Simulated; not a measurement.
# Geometry relaxation of W12C (part 1 of 2)

The run: geometry relaxation of W12C (slab, 13 atoms in the cell). Method and program: DFT PBE, scalar-relativistic, plane waves, PAW, PAW set soft_1, no spin polarisation.

The structure derives from an entry of the Crystallography Open Database. The input holds or restrains some coordinates. Forces given for the steps count only the free coordinates. Figures and captions count atoms from 1; the log counts them from 0 in places.

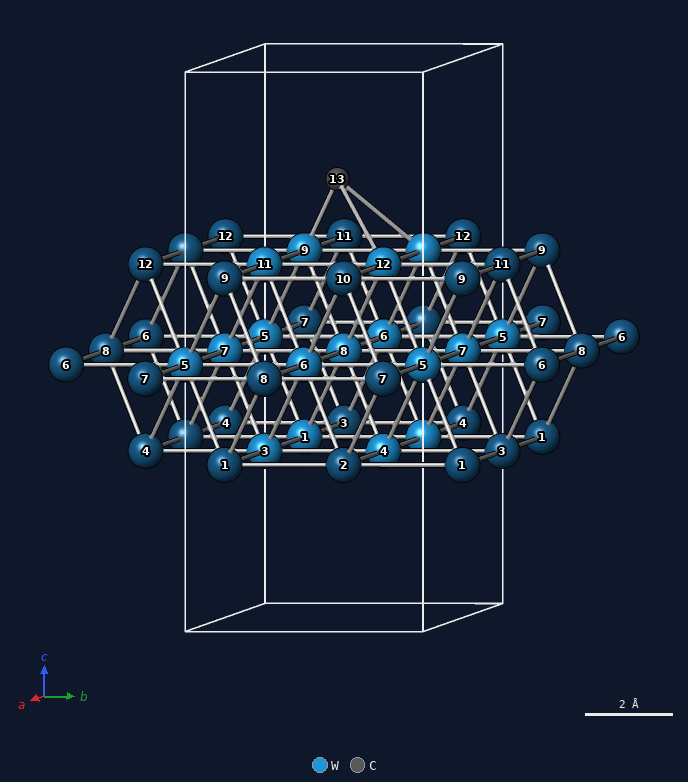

The input geometry (ball-and-stick view of the cell of the calculation, with the vacuum cut short, seen slightly off an axis; neighbours outside the cell are drawn fainter; atoms are numbered from 1 in the order of the input). An atom can appear more than once, as a periodic image.

Input:
```yaml
crystal:
  lattice:
    - [5.5143287196, 0.0, 0.0]
    - [-1.8381095732, 5.1989589751, 0.0]
    - [0.0, 0.0, 19.8562160745]
  atoms:
    - { symbol: W, position: [0.25, 0.25, 0.201448251] }
    - { symbol: W, position: [0.25, 0.75, 0.201448251] }
    - { symbol: W, position: [0.75, 0.25, 0.201448251] }
    - { symbol: W, position: [0.75, 0.75, 0.201448251] }
    - { symbol: W, position: [0.0, 0.0, 0.3111437104] }
    - { symbol: W, position: [0.0, 0.5, 0.3111437104] }
    - { symbol: W, position: [0.5, 0.0, 0.3111437104] }
    - { symbol: W, position: [0.5, 0.5, 0.3111437104] }
    - { symbol: W, position: [0.25, 0.25, 0.4208362783] }
    - { symbol: W, position: [0.25, 0.75, 0.4208362783] }
    - { symbol: W, position: [0.75, 0.25, 0.4208362783] }
    - { symbol: W, position: [0.75, 0.75, 0.4208362783] }
    - { symbol: C, position: [0.3333333333, 0.4166666667, 0.5074590263] }
basis:
  ecutwfc: 420
kpoints:
  mp_grid: { grid: [5, 5, 1] }
hamiltonian:
  xc: pbe
  pseudopotentials: { kind: paw, paw: { folder: soft_1 } }
scf:
  occupations: { method: gaussian, width: 0.1 }
output:
  forces: true
  eigenvalues: true
relax:
  adjacent_minimum: "off"
  f_tol: 0.025
  max_steps: 16
  constraints:
    - { sites: [0, 1, 2, 3, 4, 5, 6, 7, 8, 9, 10, 11] }
    - { sites: [12], fix: xy }
efield:
  axis: 3
  dipole_correction: true
  ramp_width: 0.04
```

Command:
```bash
dft run input.yaml --threads 4 --pin off --max-ram 12288MiB --backend cpu --events-out ev --progress --plain --runs-dir out
```

What the program printed:
```
Engine: dft, aarch64-unknown-linux-gnu
Pseudopotentials: kind: paw
Pseudopotential: W, paw, valence charge 14, recommended cutoff 420 eV (normal), [file]
Pseudopotential: C, paw, valence charge 4, recommended cutoff 420 eV (normal), [file]
Functional definition: PBE
  parameter kappa = 0.804
  parameter beta = 0.06672455060314922
  exchange = pbe_x(kappa = kappa, mu = beta*pi^2/3)
  correlation = pbe_c(beta = beta)
Crystal: 13 atoms, lattice volume = 569.253 Å³
Basis set: ecut = 420 eV, 11115 PW (Γ), exchange–correlation on 80×80×270 points (8 copies of the dense FFT grid, shifted against one another)
Bands: 104, of which v1, the nominal top of the filled ones, is band 86 counted from 1 (85 counted from 0)
Symmetry: 1 space group operations
Space group: P1 (ITA 1), of the structure as read, at distance tolerance 8.3e-5 Å
k-points: 13 of 25 (time reversal used)
Non-local potential: W, projectors of the file, l = 0: 3, l = 1: 2, l = 2: 2, l = 3: 1
Non-local potential: C, projectors of the file, l = 0: 2, l = 1: 2, l = 2: 1
PAW form: soft (Blöchl's): semilocal exchange-correlation on the pseudo side does not see the compensation charge
PAW one-centre angular grid: W, 590 points (default); XC on 64 Gauss nodes
PAW one-centre angular grid: C, 110 points (default); XC on 64 Gauss nodes
Initial density: superposition of atomic densities (neutral atoms: chi_scale 0, normalization atom)
Initial wavefunctions: pseudopotential atomic-orbital guess
Functional: x = pbe(κ = 0.804, μ = 0.2195149727645171), c = pbe(β = 0.06672455060314922)
SCF iter   1: F=—  HF=-124873.850640 eV  |F-HF|=—  |Δ(HF+E_count)|=         —  Δρ=4.63e-2  dr2=3.50e1  ethr=3.10e-3  p=-0.000 e·Å  D=-2.54e-7 V/Å  ΔV_dip=0.00 eV  dr2_dipole=3.47e0  V_vac-E_F(+/−)=7.07/7.07 eV  ⟨swp⟩=9.2  Hψ=6690  notcnv=0
efield: sawtooth ramp at fractional position 0.8345 (placed from the atoms, in the widest stretch of the axis that holds none; the zero of the levels goes with the place), width 0.0400; the density the first Hamiltonian is built on has a dipole p = -0.000 e·Å; the dipole correction subtracts the counter field D = -2.54e-7 V/Å, which shifts the + side's vacuum level by +0.00 eV against the − side's; the planar-averaged density in the ramp window peaks in size at 3.4e-7 e/Å³
preconditioner: auto → LDOS  [metal: Δε(μ)=0.026 eV  Ē_g=4.988 eV  σ=0.100 eV  W_gap=0.14  n_scr=94 (ndim 8)  ℏωp=13.6 eV  f_vac=0.547  D(μ)=13.33/eV (n_scr^D=80)  β→1.0]
SCF iter   2: F=—  HF=-124869.176550 eV  |F-HF|=—  |Δ(HF+E_count)|=    4.67e0  Δρ=3.08e-2  dr2=1.11e1  ethr=3.10e-3  p=-0.128 e·Å  D=-4.08e-2 V/Å  ΔV_dip=0.81 eV  dr2_dipole=1.40e0  V_vac-E_F(+/−)=6.04/5.23 eV  ⟨swp⟩=4.0  Hψ=3327  notcnv=0  defer=129
SCF iter   3: F=—  HF=-124867.903935 eV  |F-HF|=—  |Δ(HF+E_count)|=    1.27e0  Δρ=6.37e-3  dr2=4.57e-1  ethr=3.10e-3  p=-0.114 e·Å  D=-3.63e-2 V/Å  ΔV_dip=0.72 eV  dr2_dipole=7.38e-3  V_vac-E_F(+/−)=6.08/5.36 eV  ⟨swp⟩=3.8  Hψ=2986  notcnv=0  defer=120
SCF iter   4: F=—  HF=-124867.854391 eV  |F-HF|=—  |Δ(HF+E_count)|=   4.95e-2  Δρ=2.12e-3  dr2=5.53e-2  ethr=2.66e-4  p=-0.146 e·Å  D=-4.65e-2 V/Å  ΔV_dip=0.92 eV  dr2_dipole=6.63e-4  V_vac-E_F(+/−)=6.02/5.09 eV  ⟨swp⟩=2.3  Hψ=2142  notcnv=0  defer=122
SCF iter   5: F=—  HF=-124867.852501 eV  |F-HF|=—  |Δ(HF+E_count)|=   1.89e-3  Δρ=9.04e-4  dr2=1.13e-2  ethr=3.21e-5  p=-0.162 e·Å  D=-5.16e-2 V/Å  ΔV_dip=1.02 eV  dr2_dipole=1.07e-4  V_vac-E_F(+/−)=5.99/4.97 eV  ⟨swp⟩=3.1  Hψ=2564  notcnv=0  defer=122
SCF iter   6: F=—  HF=-124867.851515 eV  |F-HF|=—  |Δ(HF+E_count)|=   9.85e-4  Δρ=2.72e-4  dr2=1.05e-3  ethr=6.54e-6  p=-0.168 e·Å  D=-5.33e-2 V/Å  ΔV_dip=1.06 eV  dr2_dipole=1.42e-4  V_vac-E_F(+/−)=5.99/4.93 eV  ⟨swp⟩=2.5  Hψ=2112  notcnv=0  defer=122
SCF iter   7: F=—  HF=-124867.851646 eV  |F-HF|=—  |Δ(HF+E_count)|=   1.30e-4  Δρ=8.93e-5  dr2=7.37e-5  ethr=6.08e-7  p=-0.170 e·Å  D=-5.40e-2 V/Å  ΔV_dip=1.07 eV  dr2_dipole=1.54e-7  V_vac-E_F(+/−)=5.98/4.91 eV  ⟨swp⟩=2.2  Hψ=1785  notcnv=0  defer=122
SCF iter   8: F=-124867.851680 eV  HF=-124867.851681 eV  |F-HF|=9.42e-7  |Δ(HF+E_count)|=   3.57e-5  Δρ=2.99e-5  dr2=8.61e-6  ethr=9.08e-9  p=-0.171 e·Å  D=-5.44e-2 V/Å  ΔV_dip=1.08 eV  dr2_dipole=3.18e-7  V_vac-E_F(+/−)=5.98/4.90 eV  ⟨swp⟩=17.8  Hψ=7726  notcnv=0
SCF 1 converged in 8 iterations: F = -124867.851680 eV  dr2 = 8.61e-6
  greatest PAW one-centre occupation: 0.999 electrons in one spin orbital (limit 2), on the W atom at site 8 (counted from 0), in its partial waves of l = 0
relax step   1: F+E_penalty+E_count = -124867.85168040 eV  Δ(F+E_penalty+E_count) = +0.000e0 eV  max|allowed force component| = 2.149e0 eV/Å  Δτ_max = 0.0000 Å  (8 SCF iters, dr2 threshold 1.56e-5 eV, accepted)
Initial density: handed on by an earlier stage of this run
Initial wavefunctions: those handed on with the density
iter 1 solved again at ethr=9.82e-5 eV; its pass at ethr=3.10e-3 eV (dr2=1.69e-1 eV) is discarded
SCF iter   1: F=—  HF=-124868.001901 eV  |F-HF|=—  |Δ(HF+E_count)|=         —  Δρ=3.94e-3  dr2=1.74e-1  ethr=9.82e-5  p=-0.171 e·Å  D=-5.44e-2 V/Å  ΔV_dip=1.08 eV  dr2_dipole=1.49e-2  V_vac-E_F(+/−)=5.98/4.90 eV  ⟨swp⟩=2.0  Hψ=3843  notcnv=0  defer=121
efield: sawtooth ramp at fractional position 0.8345 (handed on by an earlier solve), width 0.0400; the density the first Hamiltonian is built on has a dipole p = -0.171 e·Å; the dipole correction subtracts the counter field D = -5.44e-2 V/Å, which shifts the + side's vacuum level by +1.08 eV against the − side's; the planar-averaged density in the ramp window peaks in size at 1.9e-6 e/Å³
preconditioner: auto → LDOS  [metal: Δε(μ)=0.034 eV  Ē_g=4.606 eV  σ=0.100 eV  W_gap=0.19  n_scr=94 (ndim 8)  ℏωp=13.6 eV  f_vac=0.557  D(μ)=9.54/eV (n_scr^D=52)  β→1.0]
SCF iter   2: F=—  HF=-124868.001729 eV  |F-HF|=—  |Δ(HF+E_count)|=   1.73e-4  Δρ=3.55e-3  dr2=2.11e-1  ethr=9.82e-5  p=-0.157 e·Å  D=-4.99e-2 V/Å  ΔV_dip=0.99 eV  dr2_dipole=2.42e-2  V_vac-E_F(+/−)=5.88/4.89 eV  ⟨swp⟩=3.0  Hψ=2274  notcnv=0  defer=121
SCF iter   3: F=—  HF=-124867.977109 eV  |F-HF|=—  |Δ(HF+E_count)|=   2.46e-2  Δρ=4.94e-4  dr2=3.24e-3  ethr=9.82e-5  p=-0.155 e·Å  D=-4.94e-2 V/Å  ΔV_dip=0.98 eV  dr2_dipole=5.27e-4  V_vac-E_F(+/−)=5.88/4.90 eV  ⟨swp⟩=2.0  Hψ=1743  notcnv=0  defer=121
SCF iter   4: F=—  HF=-124867.976925 eV  |F-HF|=—  |Δ(HF+E_count)|=   1.84e-4  Δρ=1.46e-4  dr2=3.08e-4  ethr=1.88e-6  p=-0.156 e·Å  D=-4.97e-2 V/Å  ΔV_dip=0.99 eV  dr2_dipole=2.16e-7  V_vac-E_F(+/−)=5.88/4.90 eV  ⟨swp⟩=2.8  Hψ=2324  notcnv=0  defer=121
SCF iter   5: F=-124867.976908 eV  HF=-124867.976909 eV  |F-HF|=6.68e-7  |Δ(HF+E_count)|=   1.68e-5  Δρ=2.96e-5  dr2=9.72e-6  ethr=5.81e-8  p=-0.155 e·Å  D=-4.94e-2 V/Å  ΔV_dip=0.98 eV  dr2_dipole=7.79e-9  V_vac-E_F(+/−)=5.88/4.90 eV  ⟨swp⟩=12.8  Hψ=7025  notcnv=0
SCF 2 converged in 5 iterations: F = -124867.976908 eV  dr2 = 9.72e-6
relax step   2: F+E_penalty+E_count = -124867.97690785 eV  Δ(F+E_penalty+E_count) = -1.252e-1 eV  max|allowed force component| = 2.871e-1 eV/Å  Δτ_max = 0.0980 Å  (5 SCF iters, dr2 threshold 1.00e-4 eV, accepted)
SCF iter   1: F=—  HF=-124867.978892 eV  |F-HF|=—  |Δ(HF+E_count)|=         —  Δρ=5.27e-4  dr2=2.92e-3  ethr=1.83e-5  p=-0.155 e·Å  D=-4.94e-2 V/Å  ΔV_dip=0.98 eV  dr2_dipole=1.85e-4  V_vac-E_F(+/−)=5.88/4.90 eV  ⟨swp⟩=2.0  Hψ=2139  notcnv=0  defer=1
efield: sawtooth ramp at fractional position 0.8345 (handed on by an earlier solve), width 0.0400; the density the first Hamiltonian is built on has a dipole p = -0.155 e·Å; the dipole correction subtracts the counter field D = -4.94e-2 V/Å, which shifts the + side's vacuum level by +0.98 eV against the − side's; the planar-averaged density in the ramp window peaks in size at 2.0e-6 e/Å³
preconditioner: auto → LDOS  [metal: Δε(μ)=0.029 eV  Ē_g=4.599 eV  σ=0.100 eV  W_gap=0.16  n_scr=94 (ndim 8)  ℏωp=13.6 eV  f_vac=0.557  D(μ)=9.43/eV (n_scr^D=52)  β→1.0]
SCF iter   2: F=—  HF=-124867.979083 eV  |F-HF|=—  |Δ(HF+E_count)|=   1.92e-4  Δρ=4.43e-4  dr2=2.99e-3  ethr=1.70e-6  p=-0.153 e·Å  D=-4.85e-2 V/Å  ΔV_dip=0.96 eV  dr2_dipole=2.45e-4  V_vac-E_F(+/−)=5.86/4.90 eV  ⟨swp⟩=3.0  Hψ=2609  notcnv=0  defer=1
SCF iter   3: F=—  HF=-124867.978697 eV  |F-HF|=—  |Δ(HF+E_count)|=   3.87e-4  Δρ=7.94e-5  dr2=1.13e-4  ethr=1.70e-6  p=-0.152 e·Å  D=-4.85e-2 V/Å  ΔV_dip=0.96 eV  dr2_dipole=1.45e-5  V_vac-E_F(+/−)=5.86/4.90 eV  ⟨swp⟩=2.0  Hψ=1761  notcnv=0  defer=1
SCF iter   4: F=—  HF=-124867.978683 eV  |F-HF|=—  |Δ(HF+E_count)|=   1.40e-5  Δρ=2.26e-5  dr2=9.24e-6  ethr=6.59e-8  p=-0.153 e·Å  D=-4.86e-2 V/Å  ΔV_dip=0.96 eV  dr2_dipole=7.40e-8  V_vac-E_F(+/−)=5.86/4.90 eV  ⟨swp⟩=2.8  Hψ=2173  notcnv=0  defer=1
SCF iter   5: F=-124867.978682 eV  HF=-124867.978682 eV  |F-HF|=8.27e-8  |Δ(HF+E_count)|=   3.94e-7  Δρ=4.21e-6  dr2=1.89e-7  ethr=3.00e-9  p=-0.153 e·Å  D=-4.86e-2 V/Å  ΔV_dip=0.96 eV  dr2_dipole=2.29e-9  V_vac-E_F(+/−)=5.86/4.90 eV  ⟨swp⟩=11.2  Hψ=5822  notcnv=0
SCF 3 converged in 5 iterations: F = -124867.978682 eV  dr2 = 1.89e-7
relax step   3: F+E_penalty+E_count = -124867.97868224 eV  Δ(F+E_penalty+E_count) = -1.774e-3 eV  max|allowed force component| = 2.079e-2 eV/Å  Δτ_max = 0.0132 Å  (5 SCF iters, dr2 threshold 5.15e-6 eV, accepted)
iter 1 solved again at ethr=1.10e-10 eV; its pass at ethr=3.10e-3 eV (dr2=1.88e-7 eV) is discarded
SCF iter   1: F=—  HF=-124867.978676 eV  |F-HF|=—  |Δ(HF+E_count)|=         —  Δρ=4.21e-6  dr2=1.89e-7  ethr=1.10e-10  p=-0.153 e·Å  D=-4.86e-2 V/Å  ΔV_dip=0.96 eV  dr2_dipole=2.19e-9  V_vac-E_F(+/−)=5.86/4.90 eV  ⟨swp⟩=1.6  Hψ=3235  notcnv=0
efield: sawtooth ramp at fractional position 0.8345 (handed on by an earlier solve), width 0.0400; the density the first Hamiltonian is built on has a dipole p = -0.153 e·Å; the dipole correction subtracts the counter field D = -4.86e-2 V/Å, which shifts the + side's vacuum level by +0.96 eV against the − side's; the planar-averaged density in the ramp window peaks in size at 2.0e-6 e/Å³
preconditioner: auto → LDOS  [metal: Δε(μ)=0.028 eV  Ē_g=4.598 eV  σ=0.100 eV  W_gap=0.16  n_scr=94 (ndim 8)  ℏωp=13.6 eV  f_vac=0.557  D(μ)=9.43/eV (n_scr^D=52)  β→1.0]
SCF iter   2: F=-124867.978682 eV  HF=-124867.978682 eV  |F-HF|=2.08e-8  |Δ(HF+E_count)|=   6.38e-6  Δρ=2.65e-6  dr2=6.72e-8  ethr=5.81e-11  p=-0.153 e·Å  D=-4.85e-2 V/Å  ΔV_dip=0.96 eV  dr2_dipole=9.80e-12  V_vac-E_F(+/−)=5.86/4.90 eV  ⟨swp⟩=3.6  Hψ=5278  notcnv=0
SCF 4 converged in 2 iterations: F = -124867.978682 eV  dr2 = 6.72e-8
relax step   4: F+E_penalty+E_count = -124867.97868231 eV  Δ(F+E_penalty+E_count) = -6.671e-8 eV  max|allowed force component| = 2.108e-2 eV/Å  Δτ_max = 0.0000 Å  (2 SCF iters, accepted)
```

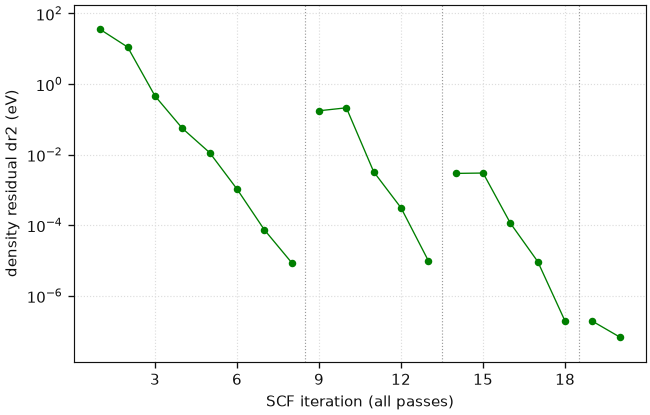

Convergence of the self-consistent field: density residual dr2 against the SCF iteration. The dotted lines part the SCF passes of the relaxation: geometry steps, rejected trials and re-solves on a re-selected basis. The passes take 8, 5, 5 and 2 iterations.

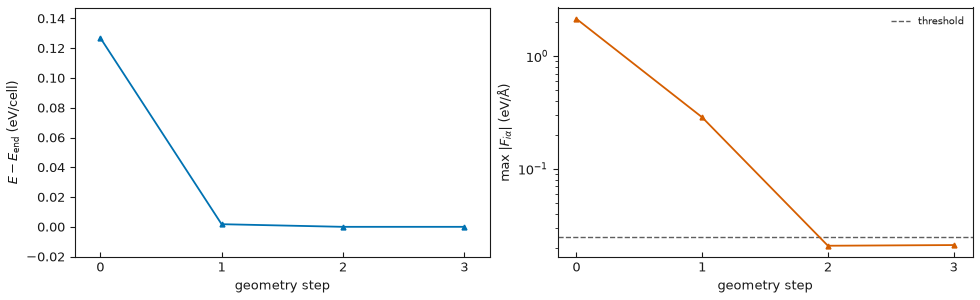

Progress of the restrained relaxation, step by step (the first geometry is step 0 here and step 1 in the log).

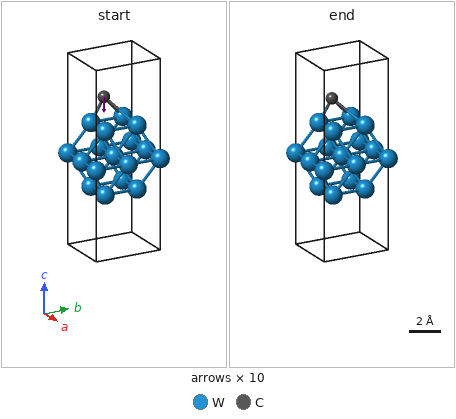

Before (left) and after (right) the restrained relaxation, at one scale (ball-and-stick view of the cell of the calculation, with the vacuum cut short, seen slightly off an axis). The pink arrows give the displacements, magnified 10 times. The atom that moves furthest is C13 (0.11 Å). W stays in place. The cell doesn't change. Among the contacts that change: W9–C13 1.932 → 1.834 Å, W10–C13 2.667 → 2.596 Å, W12–C13 2.967 → 2.904 Å. Among the angles that change: W9–C13–W12 77.9° → 81.0°, W9–C13–W10 71.7° → 74.8°. Over 3 geometry steps the energy falls by 0.127 eV per cell of the calculation. Largest force component: 2.1 eV/Å at the start, 0.021 eV/Å at the end. (Atoms are counted from 1 in the order of the input.)

```
SCF converged after 2 iterations
Free energy (F): -124867.978682 eV
Harris-Foulkes:  -124867.978682 eV  (|F-HF|=2.08e-8)
Internal energy: -124867.931544 eV  (E = F + TS)
E sigma→0 (E₀):  -124867.955113 eV
Entropy (-TS):   -0.047138 eV (-3.626 meV/atom)
Fermi energy:    4.137392 eV
Dipole field:    D = -0.048546 V/Å  (p = -0.152722 e·Å, saw-weighted, corrected)
Work function:   Φ+ = 5.8608 eV   Φ− = 4.8968 eV
Levels:          The Fermi level and band energies are counted from a zero that moves with the ramp; work functions are not
```

A run of the PBE relaxation behind this (13 atoms in its input) needed 1.9 min (wall time) on 4 threads of AMD EPYC 7R43 (Zen 3), with a peak memory of 1.7 GiB. The host was shared, so the time is rough. The program was a development build.
